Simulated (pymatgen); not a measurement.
# LiHg₃ seen with X-rays and with neutrons

LiHg₃, cubic, space group Fm3̄m (No. 225), a = 7.056 Å (computed by DFT). The two patterns below are simulations from the same structure, for Co Kα radiation (1.7903 Å) and neutrons of 1 Å (without magnetic scattering). The axis d doesn’t depend on the wavelength, so lines of the same planes stand at the same place.

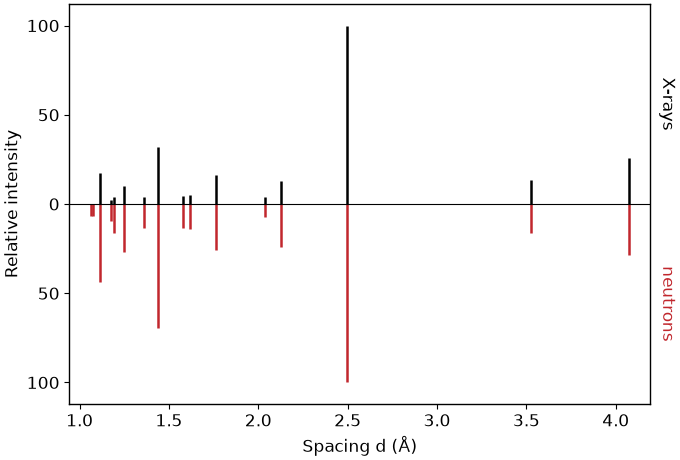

(220), at d = 2.495 Å, is the strongest line with both in the range shown. (422) goes from 32 % with X-rays to 70 % with neutrons. X-rays scatter from electrons, so Hg with 80 of them outweighs Li with 3, and the atoms' scattering falls off towards small d. Neutrons scatter from nuclei, without such a fall-off, and with scattering lengths that have nothing to do with the number of electrons: 12.7 fm for Hg and −1.9 fm for Li. The negative sign of Li means a phase opposite to that of the other nuclei. The X-ray pattern was computed with B factors of 1.0 to 2.2 Å², the neutron pattern with the atoms at rest. Both patterns are scaled to their strongest line in the range shown; lines under about 2 % are missing. Whether LiHg₃ takes this structure at room conditions isn't tested here.

Run times and hardware (pymatgen, LiHg3), all on 1 thread of Intel Xeon 6975P-C (Granite Rapids), shared host:

| run | wall time |
| --- | --- |
| X-ray powder pattern | 2 s |
| neutron powder pattern | 1.5 s |
